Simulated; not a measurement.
# SrFe2As2: single point, part 3 of 4

Aim: for SrFe2As2, 5 runs in a chain (single point).

DFT PBE, scalar-relativistic, plane waves, PAW. The steps go on from the part before.

**5. Single point**

input.yaml reads:

```yaml
crystal:
  lattice:
    - [5.53, 0.0, 0.0]
    - [0.0, 5.465, 0.0]
    - [2.765, 0.0, 6.1065]
  atoms:
    - { symbol: Sr, position: [0.0, 0.0, 0.0] }
    - { symbol: Sr, position: [0.5, 0.5, 0.0] }
    - { symbol: Fe, position: [0.0, 0.25, 0.5], spin: 2.0 }
    - { symbol: Fe, position: [0.5, 0.75, 0.5], spin: -2.0 }
    - { symbol: Fe, position: [0.5, 0.25, 0.5], spin: -2.0 }
    - { symbol: Fe, position: [0.0, 0.75, 0.5], spin: 2.0 }
    - { symbol: As, position: [0.645, 0.0, 0.71] }
    - { symbol: As, position: [0.145, 0.5, 0.71] }
    - { symbol: As, position: [0.355, 0.0, 0.29] }
    - { symbol: As, position: [0.855, 0.5, 0.29] }
magnetization:
  spin_polarized: true
scf:
  occupations: { method: gaussian, width: 0.05 }
output:
  forces: true
  stress: true
  populations: true
  write_density: true
  write_potential: true
  elf: true
  volumetric_format: npy
hamiltonian:
  xc: pbe
kpoints:
  mp_grid: { grid: [8, 8, 6] }
```

Launch:

```
$ dft run input.yaml --threads 4 --pin off --max-ram 8192MiB --backend cpu --events-out ev --progress --plain --runs-dir out
```

Output:

```text
Warning: crystal.symmetry: narrowed to the stabiliser of the k-point mesh — unitary ops 8 → 4; excluded 4 operations that carry a point of the 8×8×6 mesh (shift [0, 0, 0]) off the mesh (the run samples exactly the mesh kpoints.mp_grid names, as under crystal.symmetry.detect: false, and its converged state has the mesh's symmetry, not the crystal's; ε∞, the Born charges and the force constants of a linear response (`dielectric:` by the response, `phonons.method: dfpt`) are averaged over those of the crystal's operations that the state keeps within a tolerance, where `mesh_tensors`, `unaveraged_element` or `gamma_mean_max_change_ev_ang2` stands beside them; a row that `dielectric.field_direction` solves alone is averaged likewise, with nothing beside; a Γ-centred mesh of equal divisions is mapped onto itself by every operation and keeps the whole group, as does a half-shifted one under kpoints.further_shifts: images)
Warning: RAYON_NUM_THREADS=4 ignored (pool sized by the plan → 4); use --threads N
Engine: dft, aarch64-unknown-linux-gnu
Pseudopotentials: kind: paw
Pseudopotential: Sr, paw, valence charge 10, recommended cutoff 420 eV (normal), Sr.paw
Pseudopotential: Fe, paw, valence charge 16, recommended cutoff 420 eV (normal), Fe.paw
Pseudopotential: As, paw, valence charge 15, recommended cutoff 420 eV (normal), As.paw
Functional definition: PBE
  parameter kappa = 0.804
  parameter beta = 0.06672455060314922
  exchange = pbe_x(kappa = kappa, mu = beta*pi^2/3)
  correlation = pbe_c(beta = beta)
Crystal: 10 atoms, lattice volume = 184.547 Å³
Basis set: ecut = 420 eV, 3611 PW (Γ), exchange–correlation on 80×80×90 points (8 copies of the dense FFT grid, shifted against one another)
Bands: 92, of which v1, the nominal top of the filled ones, is band 72 counted from 1 (71 counted from 0)
Symmetry: 4 space group operations
k-points: 130 of 384
Non-local potential: Sr, projectors of the file, l = 0: 3, l = 1: 2, l = 2: 2
Non-local potential: Fe, projectors of the file, l = 0: 3, l = 1: 2, l = 2: 3, l = 3: 1
Non-local potential: As, projectors of the file, l = 0: 2, l = 1: 2, l = 2: 3, l = 3: 1
PAW form: soft (Blöchl's): semilocal exchange-correlation on the pseudo side does not see the compensation charge
PAW one-centre angular grid: Sr, 110 points (default); XC on 64 Gauss nodes
PAW one-centre angular grid: Fe, 590 points (default); XC on 64 Gauss nodes
PAW one-centre angular grid: As, 590 points (default); XC on 64 Gauss nodes
Initial density: superposition of atomic densities (chi_scale 0.1, normalization cell, long waves kept (reshape's long-wave potential 0.03 eV rms))
Starting moments: Σ|m| = 8 μB on 4 of 10 sites
Initial wavefunctions: pseudopotential atomic-orbital guess
Functional: x = pbe(κ = 0.804, μ = 0.2195149727645171), c = pbe(β = 0.06672455060314922)
SCF iter   1: F=—  HF=-44436.712222 eV  |F-HF|=—  |Δ(HF+E_count)|=         —  Δρ=2.51e-2 (↑2.51e-2 ↓2.51e-2)  dr2=4.51e0  dr2_m=2.52e-1  M=0.000 μB ∫|m|=8.406 μB  β_m=0.30  ethr=3.10e-3  ⟨swp⟩=6.6  Hψ=48349  notcnv=0  defer=408
Mixer restart at iter 1: flushing history
preconditioner: auto → Kerker (q_TF=auto, 2.618 Å⁻¹)  [metal: Δε(μ)=0.005 eV  Ē_g=9.365 eV  σ=0.050 eV  W_gap=0.05  n_scr=62 (ndim 8)  ℏωp=22.5 eV  f_vac=0.000  D(μ)=5.81/eV (n_scr^D=42)]
spin=Collinear: Kerker preconditioning applied to the charge; magnetization (m = ρ↑ − ρ↓) channel mixes plain (no charge-response kernel on spin).
SCF iter   2: F=—  HF=-44437.200498 eV  |F-HF|=—  |Δ(HF+E_count)|=   4.88e-1  Δρ=1.72e-2 (↑1.72e-2 ↓1.72e-2)  dr2=2.40e0  dr2_m=9.49e-2  M=0.000 μB ∫|m|=8.257 μB  β_m=0.54  ethr=3.10e-3  ⟨swp⟩=2.0  Hψ=14760  notcnv=0  defer=1543
SCF iter   3: F=—  HF=-44439.826721 eV  |F-HF|=—  |Δ(HF+E_count)|=    2.63e0  Δρ=1.33e-2 (↑1.33e-2 ↓1.33e-2)  dr2=1.01e0  dr2_m=1.66e-1  M=0.000 μB ∫|m|=7.551 μB  β_m=0.71  ethr=1.67e-3  ⟨swp⟩=3.0  Hψ=17116  notcnv=0  defer=1550
SCF iter   4: F=—  HF=-44440.369666 eV  |F-HF|=—  |Δ(HF+E_count)|=   5.43e-1  Δρ=1.26e-2 (↑1.26e-2 ↓1.26e-2)  dr2=1.33e0  dr2_m=1.09e-1  M=0.000 μB ∫|m|=7.109 μB  β_m=0.28  ethr=6.98e-4  ⟨swp⟩=2.2  Hψ=14829  notcnv=0  defer=1563
SCF iter   5: F=—  HF=-44440.450185 eV  |F-HF|=—  |Δ(HF+E_count)|=   8.05e-2  Δρ=6.30e-3 (↑6.30e-3 ↓6.30e-3)  dr2=1.97e-1  dr2_m=2.25e-2  M=0.000 μB ∫|m|=6.925 μB  β_m=0.56  ethr=6.98e-4  ⟨swp⟩=2.7  Hψ=15548  notcnv=0  defer=1563
SCF iter   6: F=—  HF=-44440.433388 eV  |F-HF|=—  |Δ(HF+E_count)|=   1.68e-2  Δρ=2.57e-3 (↑2.57e-3 ↓2.57e-3)  dr2=4.22e-2  dr2_m=2.95e-3  M=0.000 μB ∫|m|=6.668 μB  β_m=0.78  ethr=1.37e-4  ⟨swp⟩=3.0  Hψ=19825  notcnv=0  defer=1537
SCF iter   7: F=—  HF=-44440.435851 eV  |F-HF|=—  |Δ(HF+E_count)|=   2.46e-3  Δρ=2.04e-3 (↑2.04e-3 ↓2.04e-3)  dr2=4.10e-2  dr2_m=2.77e-4  M=0.000 μB ∫|m|=6.898 μB  β_m=0.74  ethr=2.93e-5  ⟨swp⟩=2.0  Hψ=21863  notcnv=0  defer=1537
SCF iter   8: F=—  HF=-44440.432221 eV  |F-HF|=—  |Δ(HF+E_count)|=   3.63e-3  Δρ=9.05e-4 (↑9.05e-4 ↓9.05e-4)  dr2=3.76e-3  dr2_m=8.69e-4  M=0.000 μB ∫|m|=6.914 μB  β_m=0.83  ethr=2.85e-5  ⟨swp⟩=2.0  Hψ=14624  notcnv=0  defer=1537
SCF iter   9: F=—  HF=-44440.431801 eV  |F-HF|=—  |Δ(HF+E_count)|=   4.20e-4  Δρ=3.88e-4 (↑3.88e-4 ↓3.88e-4)  dr2=8.70e-5  dr2_m=2.43e-4  M=0.000 μB ∫|m|=6.976 μB  β_m=0.91  ethr=2.61e-6  ⟨swp⟩=2.0  Hψ=13090  notcnv=0  defer=1537
SCF iter  10: F=—  HF=-44440.431797 eV  |F-HF|=—  |Δ(HF+E_count)|=   4.54e-6  Δρ=8.57e-5 (↑8.57e-5 ↓8.57e-5)  dr2=4.79e-6  dr2_m=1.16e-5  M=0.000 μB ∫|m|=7.007 μB  β_m=0.91  ethr=6.04e-8  ⟨swp⟩=2.1  Hψ=20011  notcnv=0  defer=1537
SCF iter  11: F=—  HF=-44440.431794 eV  |F-HF|=—  |Δ(HF+E_count)|=   2.92e-6  Δρ=1.39e-5 (↑1.39e-5 ↓1.39e-5)  dr2=1.24e-6  dr2_m=1.15e-7  M=0.000 μB ∫|m|=7.004 μB  β_m=0.95  ethr=3.33e-9  ⟨swp⟩=2.0  Hψ=18986  notcnv=0  defer=1537
SCF iter  12: F=—  HF=-44440.431794 eV  |F-HF|=—  |Δ(HF+E_count)|=   1.20e-7  Δρ=5.90e-6 (↑5.90e-6 ↓5.90e-6)  dr2=7.44e-8  dr2_m=4.09e-8  M=0.000 μB ∫|m|=7.004 μB  β_m=0.98  ethr=8.60e-10  ⟨swp⟩=2.0  Hψ=14636  notcnv=0  defer=1537
SCF iter  13: F=-44440.431794 eV  HF=-44440.431794 eV  |F-HF|=4.16e-8  |Δ(HF+E_count)|=   7.26e-9  Δρ=2.24e-6 (↑2.24e-6 ↓2.24e-6)  dr2=4.05e-8  dr2_m=5.82e-10  M=0.000 μB ∫|m|=7.004 μB  ethr=5.16e-11  ⟨swp⟩=13.6  Hψ=95254  notcnv=0
SCF 1 converged in 13 iterations: F = -44440.431794 eV  dr2 = 4.05e-8
SCF converged after 13 iterations
Magnetization: 0.0000 μB (72.0000 up, 72.0000 down)
Absolute magnetization: 7.0164 μB (∫|ρ↑−ρ↓|, with the PAW one-centre terms)
Spin contamination: 2.6072 ħ² per cell (⟨S²⟩ above its minimum at these occupations)
Per-site moments (μB) at R_I (Å): [(-3.1420568745701936e-5, 1.3431667593137184), (3.1420568745701936e-5, 1.3431667593137184), (1.5199043496443234, 0.9605499220770721), (-1.5199043496443236, 0.9605499220770723), (-1.5199043496443236, 0.9605499220770723), (1.5199043496443234, 0.9605499220770721), (0.000133501916150542, 0.9605499220770723), (-0.00013350191615056384, 0.9605499220770721), (0.0001335019161504373, 0.9605499220770721), (-0.0001335019161504321, 0.9605499220770723)]
Free energy (F): -44440.431794 eV
Harris-Foulkes:  -44440.431794 eV  (|F-HF|=4.16e-8)
Internal energy: -44440.429867 eV  (E = F + TS)
E sigma→0 (E₀):  -44440.430830 eV
Entropy (-TS):   -0.001927 eV (-0.193 meV/atom)
Fermi energy:    13.008762 eV
--- Per-component energies (eV) ---
  E_band       = -2079.603147
  E_kinetic    = 2326.678412
  E_local      = -22356.497764  (includes V_loc(G=0)·N_el)
  E_nonlocal   = -1400.643668
  E_hartree    = 10483.285425
  E_xc         = -1141.320923
  E_vxc        = -1257.161964  (∫ρ·V_xc dr)
  E_paw        = -18201.095158  (= ΣΔE_a)
  E_vpaw       = -358.584384  (= ΣTr[D̂ρ^β])
  E_aug_tail   = 0.003537  (compensation charges beyond the density's cutoff)
  E_ewald      = -14150.839727
  E_smearing   = -0.001927  (= −TS)
  E_closure    = 0.000000  (closes the sum)
  Σ components = -44440.431794   (vs F -44440.431794, Δ=0.00e0)
--- Forces (eV/Å), atoms counted from 1 ---
  atom   1  Sr     0.00000000     0.00000000     0.00000000
  atom   2  Sr     0.00000000     0.00000000     0.00000000
  atom   3  Fe     0.00000000    -0.00003576     0.00000000
  atom   4  Fe     0.00000000    -0.00003576     0.00000000
  atom   5  Fe     0.00000000     0.00003576     0.00000000
  atom   6  Fe     0.00000000     0.00003576     0.00000000
  atom   7  As    -0.00028640     0.00000000     0.45540482
  atom   8  As    -0.00028640     0.00000000     0.45540482
  atom   9  As     0.00028640     0.00000000    -0.45540482
  atom  10  As     0.00028640     0.00000000    -0.45540482
  max |Σ_I F_I| component: 1.11e-16 eV/Å
--- Stress (GPa, compression-positive) ---
        3.416291       0.000000       0.000435
        0.000000       2.452493       0.000000
        0.000435       0.000000       1.728156
  P = ⅓ Tr σ = 2.5323 GPa (25.323 kbar)
--- Band table (eV; the first three rows and the last of 260) ---
  k-point 0 ↑: bands = ["-74.6438", "-74.6345", "-72.8765", "-72.8666", "-40.8645", "-40.7639", "-40.7584", "-40.7480", "-40.6212", "-40.6109", "-39.1265", "-39.0457", "-39.0343", "-39.0161", "-38.8996", "-38.8883", "-22.6696", "-22.6397", "-22.4778", "-22.4755", "-22.4748", "-22.4748", "-22.4744", "-22.4707", "-22.4707", "-22.4704", "-22.4632", "-22.4603", "-22.4600", "-22.4591", "-22.4590", "-22.4586", "-22.4579", "-22.4577", "-22.4480", "-22.4468", "-22.4464", "-22.4426", "-4.8998", "-4.8977", "-4.7174", "-4.6458", "-4.6390", "-4.6020", "0.2825", "1.8783", "2.1038", "2.2129", "7.3263", "7.3661", "7.5942", "8.9886", "9.3117", "9.3155", "9.4348", "9.5159", "9.7411", "10.1985", "10.2332", "10.2628", "10.7953", "10.9133", "10.9818", "10.9885", "11.6355", "11.7464", "11.9055", "12.0286", "12.1979", "12.2363", "12.4841", "12.8979", "13.2516", "13.2634", "13.4797", "13.7802", "13.8664", "14.1536", "15.4793", "15.5552", "15.5731", "15.9133", "16.4381", "17.4254", "17.5161", "17.6621", "17.7225", "18.0379", "18.1376", "18.3970", "18.4190", "18.7424"]
  k-point 1 ↑: bands = ["-74.6438", "-74.6345", "-72.8765", "-72.8666", "-40.8645", "-40.7639", "-40.7584", "-40.7480", "-40.6212", "-40.6109", "-39.1265", "-39.0457", "-39.0343", "-39.0161", "-38.8996", "-38.8883", "-22.6696", "-22.6397", "-22.4781", "-22.4753", "-22.4749", "-22.4746", "-22.4742", "-22.4709", "-22.4708", "-22.4703", "-22.4631", "-22.4603", "-22.4600", "-22.4591", "-22.4590", "-22.4589", "-22.4579", "-22.4573", "-22.4480", "-22.4471", "-22.4464", "-22.4424", "-4.8993", "-4.8983", "-4.7231", "-4.6458", "-4.6390", "-4.6020", "0.3629", "1.8734", "1.9810", "2.2185", "7.4033", "7.4838", "7.5451", "8.9542", "9.2709", "9.3500", "9.4152", "9.5798", "9.6794", "10.2073", "10.2478", "10.2676", "10.6999", "10.8955", "11.0156", "11.0627", "11.6633", "11.7336", "11.9219", "12.0314", "12.1180", "12.2131", "12.4820", "12.9561", "13.2202", "13.2823", "13.4991", "13.8490", "13.9419", "14.1830", "14.9249", "15.4689", "15.5379", "15.9569", "16.7210", "17.4655", "17.5768", "17.6358", "17.8533", "18.0605", "18.0878", "18.2756", "18.4383", "18.4542"]
  k-point 2 ↑: bands = ["-74.6438", "-74.6345", "-72.8765", "-72.8666", "-40.8645", "-40.7639", "-40.7584", "-40.7480", "-40.6212", "-40.6109", "-39.1265", "-39.0457", "-39.0343", "-39.0161", "-38.8996", "-38.8883", "-22.6696", "-22.6397", "-22.4784", "-22.4751", "-22.4750", "-22.4743", "-22.4740", "-22.4712", "-22.4710", "-22.4701", "-22.4631", "-22.4602", "-22.4601", "-22.4591", "-22.4591", "-22.4590", "-22.4579", "-22.4568", "-22.4478", "-22.4476", "-22.4465", "-22.4422", "-4.8993", "-4.8983", "-4.7343", "-4.6457", "-4.6389", "-4.6019", "0.5649", "1.7006", "1.8630", "2.2302", "7.4552", "7.4882", "7.7982", "8.9090", "9.2302", "9.3414", "9.3786", "9.5472", "9.6992", "10.2327", "10.2740", "10.2768", "10.7135", "10.8602", "11.0678", "11.0987", "11.7080", "11.7225", "11.9376", "11.9551", "11.9825", "12.3055", "12.4776", "13.0652", "13.1979", "13.3074", "13.5425", "13.5557", "14.0633", "14.0841", "14.4069", "15.4213", "15.4901", "16.2156", "16.8140", "17.5014", "17.5777", "17.7854", "17.8575", "18.0861", "18.1314", "18.5829", "18.6713", "18.6909"]
  k-point 129 ↓: bands = ["-74.6392", "-74.6392", "-72.8715", "-72.8715", "-40.8143", "-40.8143", "-40.7520", "-40.7520", "-40.6160", "-40.6160", "-39.0715", "-39.0715", "-39.0414", "-39.0414", "-38.8940", "-38.8940", "-22.6562", "-22.6562", "-22.4757", "-22.4754", "-22.4742", "-22.4742", "-22.4716", "-22.4707", "-22.4701", "-22.4686", "-22.4607", "-22.4604", "-22.4602", "-22.4599", "-22.4595", "-22.4592", "-22.4575", "-22.4574", "-22.4476", "-22.4474", "-22.4471", "-22.4470", "-4.9895", "-4.9893", "-4.6502", "-4.6501", "-4.6080", "-4.6080", "1.5866", "1.5944", "1.6518", "1.6611", "7.6183", "7.6393", "8.0172", "8.0471", "9.2939", "9.4114", "9.5465", "9.6782", "9.6934", "9.7601", "9.8042", "9.8602", "11.0687", "11.1176", "11.2455", "11.3852", "11.5994", "11.7913", "11.9217", "11.9305", "12.2193", "12.2250", "12.3105", "12.4425", "13.5543", "13.9321", "14.0244", "14.0392", "14.2078", "14.2087", "15.0600", "15.2752", "15.8278", "15.9697", "16.5465", "16.5870", "16.9419", "17.0173", "17.7103", "17.7729", "18.3057", "18.3511", "18.5536", "18.6705"]
--- Löwdin populations: 10 sites ---
  site symbol       q [e]    m [muB]
     0     Sr      8.4051     0.0000
     1     Sr      8.4051    -0.0000
     2     Fe     15.6561     1.5715
     3     Fe     15.6561    -1.5715
     4     Fe     15.6561    -1.5715
     5     Fe     15.6561     1.5715
     6     As     15.7249     0.0002
     7     As     15.7249    -0.0002
     8     As     15.7249     0.0002
     9     As     15.7249    -0.0002
  spilling = 0.011567 (of n_electrons = 144.000000)
```

Run time: 95 s. Hardware: 4 threads of Arm Neoverse V2, shared host; peak memory 2.6 GiB.

Site by site:

| atom | moment in the atom's sphere (μB) | Löwdin electrons |
| --- | --- | --- |
| Sr1 | 0.00 | 8.41 |
| Sr2 | 0.00 | 8.41 |
| Fe3 | 1.52 | 15.66 |
| Fe4 | -1.52 | 15.66 |
| Fe5 | -1.52 | 15.66 |
| Fe6 | 1.52 | 15.66 |
| As7 | 0.00 | 15.73 |
| As8 | 0.00 | 15.73 |
| As9 | 0.00 | 15.73 |
| As10 | 0.00 | 15.73 |

The Löwdin counts miss 1.67 of the 144 electrons, which the atomic orbitals do not span, so they are no charges.

The maps below are laid out on this run's own conventional cell (a, b, c = 5.465, 5.530, 12.213 Å).

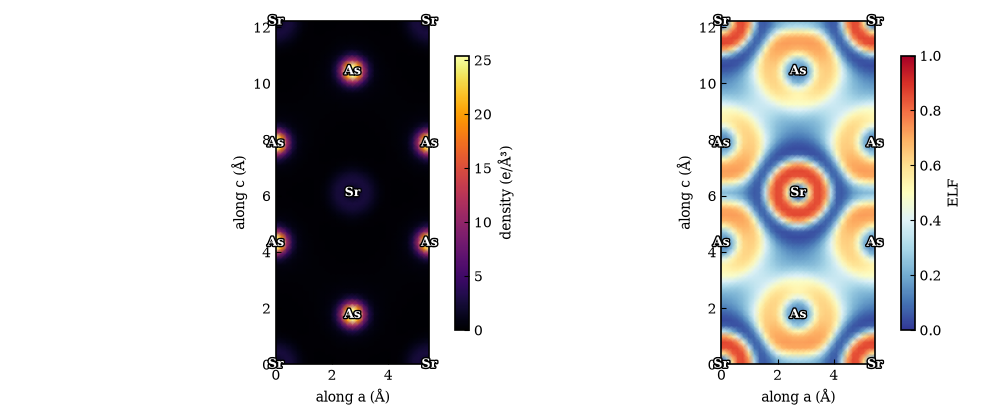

Density (left) and ELF (right) in a lattice plane of the grid's cell (edges 5.46 and 12.21 Å, at 0.000 of the third edge), which holds Sr and As. Only atoms in the plane are labelled; the density scale stops at 25.42 e/Å³. Both are smooth fields of the valence electrons: close to the nuclei they are not physical.

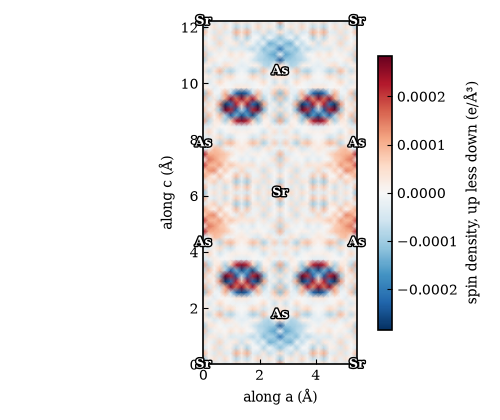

Spin density in a lattice plane of the grid's cell (edges 5.46 and 12.21 Å, at 0.000 of the third edge), which holds Sr and As.

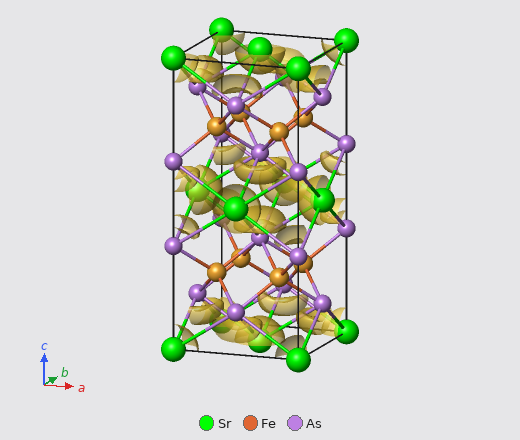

Surface of ELF = 0.66, drawn in one cell.

Outside the cores ELF peaks at 0.72 beside As, off the lines to its neighbours, 1.1 Å from As.

(Continued in part 4 of 4.)
